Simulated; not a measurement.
## SiH4BrF: geometry relaxation

SiH4BrF, computed with RKS PBE0-D4/def2-SVP.

The input holds or restrains some coordinates. Figures and captions count atoms from 1; the log counts them from 0 in places.

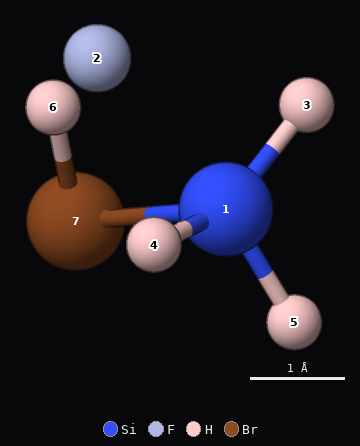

Figure 1. The input geometry (ball-and-stick view, seen at a tilt; atoms are numbered from 1 in the order of the input).

**Summary**

```json
{"quantity": "outcome", "value": "converged under the restraints of the input"}
{"quantity": "total energy", "value": "−80678.3559 eV"}
{"quantity": "mean-field energy", "value": "−80678.2508 eV"}
{"quantity": "dispersion energy", "value": "−0.1051 eV"}
{"quantity": "SCF solution under orbital rotations", "value": "stable"}
{"quantity": "largest force (length of the vector) at the end, held atoms and coordinates included", "value": "2.657 eV/Å"}
{"quantity": "dipole moment", "value": "1.18 D"}
{"quantity": "hardware", "value": "4 threads of Intel Xeon @ 2.50GHz, 180 GiB of memory available, shared host"}
{"quantity": "wall time", "value": "11 s (CPU time 33 s)"}
{"quantity": "peak memory", "value": "0.19 GiB"}
```

**The input**
```yaml
crystal:
  periodic: [false, false, false]
  atoms:
    - {symbol: Si, position_ang: [-0.696300, -0.200200, 0.031500]}
    - {symbol: F, position_ang: [1.274300, -0.780500, 0.583500]}
    - {symbol: H, position_ang: [-0.489600, -1.329700, -0.849700]}
    - {symbol: H, position_ang: [-0.757100, -0.035900, 1.468400]}
    - {symbol: H, position_ang: [-1.858900, 0.524800, -0.507100]}
    - {symbol: H, position_ang: [1.589600, 0.303200, 0.013900]}
    - {symbol: Br, position_ang: [0.938100, 1.518200, -0.740500]}
basis:
  gaussian: {orbitals: def2-SVP}
hamiltonian: {xc: pbe0, dispersion: d4}
relax: {f_tol: 0.04, max_steps: 150, escape_saddle: false, constraints: [{distance: [0, 6]}, {distance: [1, 5]}, {distance: [0, 1]}, {distance: [5, 6]}]}
```

Launched with:
```bash
dft run in.yaml --threads 4 --pin off --events-out ev --progress --plain --max-ram 9574MiB
```

**What the program printed**
```
Functional definition: PBE0
  name "PBE0"
  cite "Adamo & Barone, J. Chem. Phys. 110, 6158 (1999) doi:10.1063/1.478522"
  cite "Perdew, Burke & Ernzerhof, Phys. Rev. Lett. 77, 3865 (1996) doi:10.1103/PhysRevLett.77.3865"
  parent pbe
  parameter a = 0.25
  parameter kappa = 0.804
  parameter beta = 0.06672455060314922
  exchange = (1 - a)*pbe_x(kappa = kappa, mu = beta*pi^2/3) + a*exact_x
  correlation = pbe_c(beta = beta)
862 factors; integrals over basis functions are off by at most 5.9e-4 eV
mean field evaluation 1: about -80676.4325 eV, gradient 3.1e1 eV
mean field evaluation 2: about -80672.5321 eV, gradient 5.9e1 eV
mean field evaluation 4: about -80678.0968 eV, gradient 7.2e-1 eV
mean field evaluation 8: about -80678.1046 eV, gradient 1.5e-2 eV
mean field -80678.10456261 eV, -2964.8656570925 hartree, gradient 1.5e-5 eV, S^2 0.000000; 0 other end points of the search recorded, 0 dependent functions left out
the calculation of the forces begins
reference -80678.10458434 eV, -2964.8656578910 hartree; 31, 31 occupied and 53, 53 virtual orbitals, 862 factors
relax step   1: F+E_penalty+E_count = -80678.21057508 eV  Δ(F+E_penalty+E_count) = +0.000e0 eV  max|allowed force component| = 7.597e-1 eV/Å  Δτ_max = 0.0000 Å  (23 SCF iters, accepted)
  distance Si 0 - Br 6 held at 2.494022 Å   reaction = +8.9163e-1 eV/Å
  distance F 1 - H 5 held at 1.264225 Å   reaction = +1.6101e0 eV/Å
  distance Si 0 - F 1 held at 2.127138 Å   reaction = +4.1889e-1 eV/Å
  distance H 5 - Br 6 held at 1.571559 Å   reaction = -1.4629e0 eV/Å
these checks for a lower state are left out or cut short: starts, cluster_reference, orbital_swaps, neighbouring_geometries, increment
862 factors; integrals over basis functions are off by at most 7.1e-4 eV
mean field evaluation 16: about -80678.2299 eV, gradient 1.3e-1 eV
mean field -80678.23515052 eV, -2964.8704561096 hartree, gradient 1.4e-5 eV, S^2 0.000000; 0 other end points of the search recorded, 0 dependent functions left out
the calculation of the forces begins
reference -80678.23517276 eV, -2964.8704569269 hartree; 31, 31 occupied and 53, 53 virtual orbitals, 862 factors
relax step   2: F+E_penalty+E_count = -80678.34018269 eV  Δ(F+E_penalty+E_count) = -1.296e-1 eV  max|allowed force component| = 2.093e-1 eV/Å  Δτ_max = 0.1762 Å  (27 SCF iters, accepted)
  distance Si 0 - Br 6 held at 2.494022 Å   reaction = +1.2146e-1 eV/Å
  distance F 1 - H 5 held at 1.264225 Å   reaction = +1.7135e0 eV/Å
  distance Si 0 - F 1 held at 2.127138 Å   reaction = +6.4321e-1 eV/Å
  distance H 5 - Br 6 held at 1.571559 Å   reaction = -1.1386e0 eV/Å
these checks for a lower state are left out or cut short: starts, cluster_reference, orbital_swaps, neighbouring_geometries, increment
862 factors; integrals over basis functions are off by at most 7.2e-4 eV
mean field -80678.24772364 eV, -2964.8709181634 hartree, gradient 7.5e-6 eV, S^2 0.000000; 0 other end points of the search recorded, 0 dependent functions left out
the calculation of the forces begins
reference -80678.24774596 eV, -2964.8709189836 hartree; 31, 31 occupied and 53, 53 virtual orbitals, 862 factors
relax step   3: F+E_penalty+E_count = -80678.35287476 eV  Δ(F+E_penalty+E_count) = -1.269e-2 eV  max|allowed force component| = 1.479e-1 eV/Å  Δτ_max = 0.0746 Å  (27 SCF iters, accepted)
  distance Si 0 - Br 6 held at 2.494022 Å   reaction = +1.3777e-1 eV/Å
  distance F 1 - H 5 held at 1.264225 Å   reaction = +1.6572e0 eV/Å
  distance Si 0 - F 1 held at 2.127138 Å   reaction = +6.3571e-1 eV/Å
  distance H 5 - Br 6 held at 1.571559 Å   reaction = -1.1391e0 eV/Å
these checks for a lower state are left out or cut short: starts, cluster_reference, orbital_swaps, neighbouring_geometries, increment
862 factors; integrals over basis functions are off by at most 7.1e-4 eV
mean field evaluation 32: about -80678.2508 eV, gradient 1.6e-5 eV
mean field -80678.25075642 eV, -2964.8710296160 hartree, gradient 7.1e-6 eV, S^2 0.000000; 0 other end points of the search recorded, 0 dependent functions left out
the calculation of the forces begins
reference -80678.25077874 eV, -2964.8710304360 hartree; 31, 31 occupied and 53, 53 virtual orbitals, 862 factors
relax step   4: F+E_penalty+E_count = -80678.35590256 eV  Δ(F+E_penalty+E_count) = -3.028e-3 eV  max|allowed force component| = 2.828e-2 eV/Å  Δτ_max = 0.0242 Å  (28 SCF iters, accepted)
```

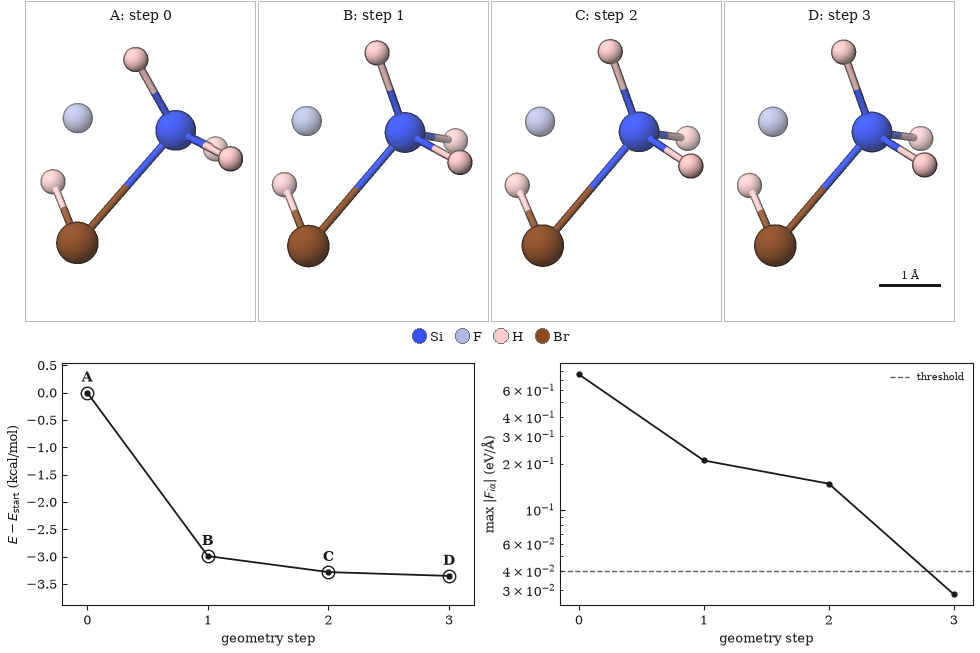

Figure 2. Frames of the restrained relaxation (ball-and-stick view, seen at a tilt) above the curves, on which the letters mark them (the first geometry is step 0 here and step 1 in the log).

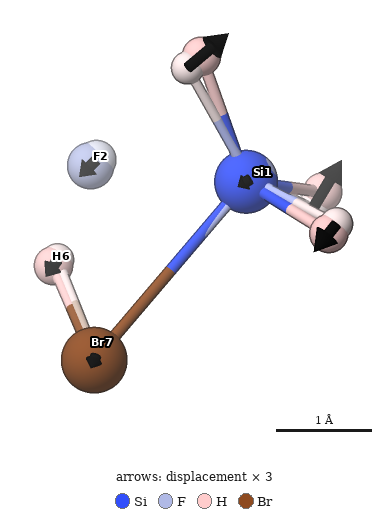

Figure 3. Start (faint) and end (solid) with the displacements as black arrows, magnified 3 times (ball-and-stick view, seen at a tilt). The two geometries are laid on each other by the best rigid fit. Over 3 geometry steps the energy falls by 3.35 kcal/mol. The largest force component left free by the constraints goes from 0.76 to 0.028 eV/Å. The largest moves after the best rigid fit, 0.20 Å, are those of H3 and H4. Largest moves by element: H 0.20 Å, F 0.09 Å, Si 0.05 Å, Br 0.05 Å. Among the contacts that change: Si1–H3 1.447 → 1.484 Å, Si1–H5 1.472 → 1.501 Å. Among the angles that change: H3–Si1–H4 134.3° → 120.7°, H3–Si1–Br7 104.8° → 114.7°, H5–Si1–Br7 93.7° → 89.5°. (Atoms are counted from 1 in the order of the input.)

```
  distance Si 0 - Br 6 held at 2.494022 Å   reaction = +1.7611e-1 eV/Å
  distance F 1 - H 5 held at 1.264225 Å   reaction = +1.6442e0 eV/Å
  distance Si 0 - F 1 held at 2.127138 Å   reaction = +6.2302e-1 eV/Å
  distance H 5 - Br 6 held at 1.571559 Å   reaction = -1.1709e0 eV/Å
862 factors; integrals over basis functions are off by at most 7.1e-4 eV
mean field -80678.25075642 eV, -2964.8710296160 hartree, gradient 7.1e-6 eV, S^2 0.000000; 1 other end points of the search recorded, 0 dependent functions left out
the calculation of the forces begins
reference -80678.25077874 eV, -2964.8710304360 hartree; 31, 31 occupied and 53, 53 virtual orbitals, 862 factors
Total energy: -80678.35592487 eV, -2964.8748944853 hartree
Atom 0 at    -0.646935    -0.179042     0.025417 Å, force     0.692899    -0.044846     0.104928 eV/Å
Atom 1 at     1.337292    -0.727613     0.560794 Å, force    -0.199294     1.573772    -0.902420 eV/Å
Atom 2 at    -0.618101    -1.444357    -0.749922 Å, force    -0.007365     0.022497     0.015807 eV/Å
Atom 3 at    -0.876684    -0.192578     1.491718 Å, force    -0.002263    -0.002040    -0.028245 eV/Å
Atom 4 at    -1.778776     0.619764    -0.551165 Å, force     0.028276    -0.010817     0.009252 eV/Å
Atom 5 at     1.630058     0.360086    -0.013194 Å, force     0.115313    -2.311297     1.304695 eV/Å
Atom 6 at     0.953247     1.563640    -0.763648 Å, force    -0.627566     0.772731    -0.504017 eV/Å
Dipole moment:    -0.168907     0.146415    -0.101302 e Å
```

**Trajectory as extended XYZ (Å, eV, eV/Å), 4 frames, from step=1 to step=4**
```
7
Properties=species:S:1:pos:R:3:forces:R:3 step=1 energy=-80678.21058
Si   -0.6963   -0.2002    0.0315    1.4152   0.8174  -0.2897
F     1.2743   -0.7805    0.5835    0.3148   1.4850  -0.7949
H    -0.4896   -1.3297   -0.8497   -0.2059  -0.7597  -0.2135
H    -0.7571   -0.0359    1.4684   -0.3129  -0.2422   0.7104
H    -1.8589    0.5248   -0.5071   -0.4255   0.2658  -0.1980
H     1.5896    0.3032    0.0139    0.0072  -2.4315   1.3603
Br    0.9381    1.5182   -0.7405   -0.7930   0.8652  -0.5747
7
Properties=species:S:1:pos:R:3:forces:R:3 step=2 energy=-80678.34018
Si   -0.6295   -0.1737    0.0245    0.5295  -0.2297   0.1891
F     1.3469   -0.7408    0.5694   -0.3024   1.6971  -0.9833
H    -0.6205   -1.4273   -0.7834    0.0969   0.0777   0.1556
H    -0.8833   -0.1557    1.4940    0.1298  -0.0804  -0.1278
H    -1.7959    0.5769   -0.5292    0.0092   0.2093  -0.1159
H     1.6129    0.3508   -0.0100    0.2524  -2.3466   1.3405
Br    0.9696    1.5697   -0.7653   -0.7153   0.6727  -0.4582
7
Properties=species:S:1:pos:R:3:forces:R:3 step=3 energy=-80678.35287
Si   -0.6476   -0.1826    0.0273    0.6631  -0.0695   0.1150
F     1.3372   -0.7298    0.5621   -0.2407   1.6029  -0.9236
H    -0.6126   -1.4538   -0.7496   -0.0429   0.1258   0.0681
H    -0.8722   -0.1974    1.5005   -0.0180   0.0051  -0.1479
H    -1.7644    0.6374   -0.5594    0.0322  -0.1202   0.0708
H     1.6157    0.3601   -0.0148    0.1738  -2.3018   1.3062
Br    0.9440    1.5660   -0.7661   -0.5673   0.7577  -0.4887
7
Properties=species:S:1:pos:R:3:forces:R:3 step=4 energy=-80678.35590
Si   -0.6469   -0.1790    0.0254    0.6929  -0.0448   0.1049
F     1.3373   -0.7276    0.5608   -0.1993   1.5738  -0.9024
H    -0.6181   -1.4444   -0.7499   -0.0074   0.0225   0.0158
H    -0.8767   -0.1926    1.4917   -0.0023  -0.0020  -0.0282
H    -1.7788    0.6198   -0.5512    0.0283  -0.0108   0.0093
H     1.6301    0.3601   -0.0132    0.1153  -2.3113   1.3047
Br    0.9532    1.5636   -0.7636   -0.6276   0.7727  -0.5040
```

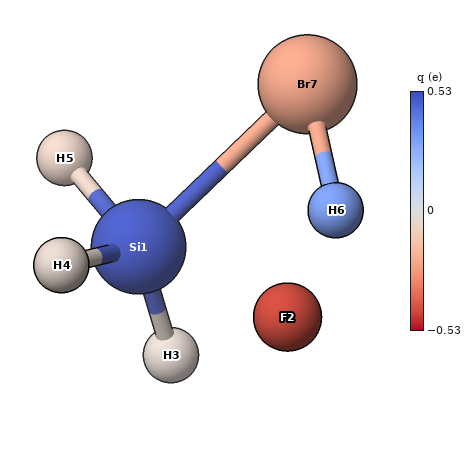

Figure 4. Mulliken charges, as the colour of each atom (ball-and-stick view, seen at a tilt; atoms are numbered from 1 in the order of the input). By element: Si +0.51, F −0.43, H −0.08 to +0.31 and Br −0.24 e.
